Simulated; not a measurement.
# How the lattice of RbH takes up heat

RbH (space group Fm3̄m, No. 225), a = 5.786 Å. The phonons behind the curve were computed with LDA by linear response on a 4 × 4 × 4 mesh of wavevectors, at the computed lattice constants.

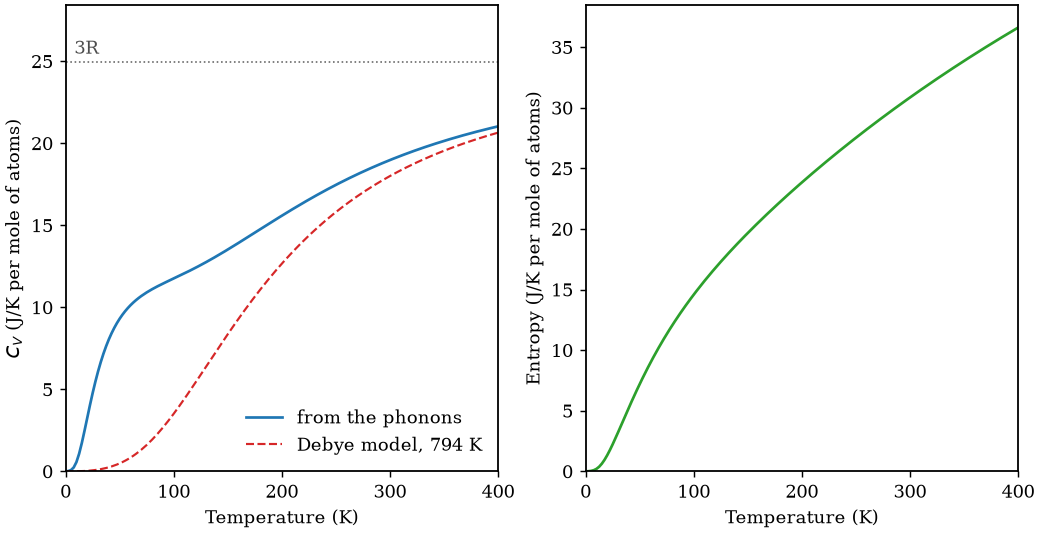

At 300 K the heat capacity is 19.0 J/K per mole of atoms, 76 % of the classical 3R = 24.9. Half of 3R is reached at 122 K. The highest phonon frequency is 760 cm⁻¹, which corresponds to 1094 K: far below that temperature the stiffest modes are hardly excited. The dashed line is a Debye model with 794 K, taken from the second moment of the spectrum. It departs most near 68 K, where it is 9.4 J/K lower than the sum over the computed modes. The vibrational entropy at 300 K is 30.6 J/K per mole of atoms. All of this is harmonic, at constant volume.

Measured cost: 2.2 min on 2 threads of Arm Neoverse V2, shared host (DFPT phonons, LDA, RbH, 2 atoms, k-mesh 8×8×8, cutoff 420 eV, q-mesh 4×4×4).
